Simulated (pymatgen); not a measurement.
# Which cubic lattice, and how large?

A cubic substance gives the powder pattern below with Cu Kα radiation (1.5418 Å). The first six lines stand at 2θ = 19.40°, 31.93°, 37.63°, 39.38°, 45.79° and 50.16°. What is the lattice, and how long is the edge of its cell?

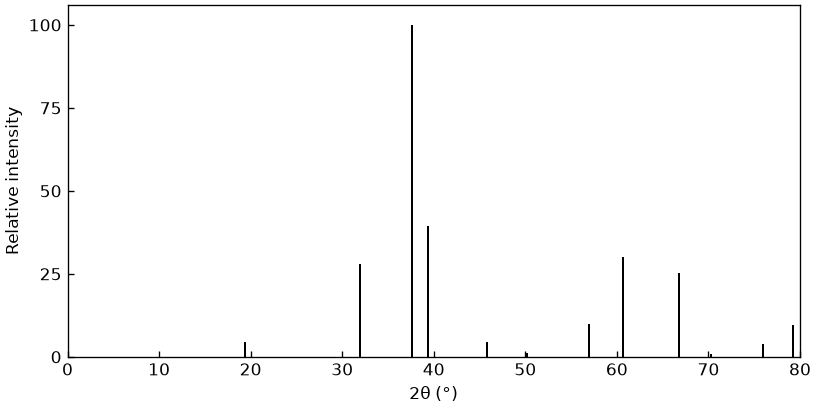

## Working

For a cubic cell sin² θ = λ²(h² + k² + l²)/(4a²), so the values of sin² θ stand to each other as sums of three squares. Divided by the first they become whole only when multiplied by 3:

| 2θ (°) | sin² θ | ratio to the first | × 3 | hkl | a (Å) |
| --- | --- | --- | --- | --- | --- |
| 19.40 | 0.02839 | 1.000 | 3 | 111 | 7.925 |
| 31.93 | 0.07565 | 2.665 | 8 | 220 | 7.928 |
| 37.63 | 0.10401 | 3.664 | 11 | 311 | 7.928 |
| 39.38 | 0.11352 | 3.999 | 12 | 222 | 7.926 |
| 45.79 | 0.15135 | 5.332 | 16 | 400 | 7.926 |
| 50.16 | 0.17968 | 6.329 | 19 | 331 | 7.928 |

The sums 3, 8, 11, 12, 16, 19 belong to indices that are all even or all odd ((111), (220), (311), (222), (400), (331)), which marks a face-centred lattice. Each line then gives a = λ√(h² + k² + l²)/(2 sin θ); the mean is 7.927 Å. The pattern is a simulation for PbAu₂, whose cell in it measures 7.927 Å. Lines under 0.5 % of the strongest are left out.

Measured cost: 1.9 s on 1 thread of Arm Neoverse V1, shared host (pymatgen, X-ray powder pattern, PbAu2).
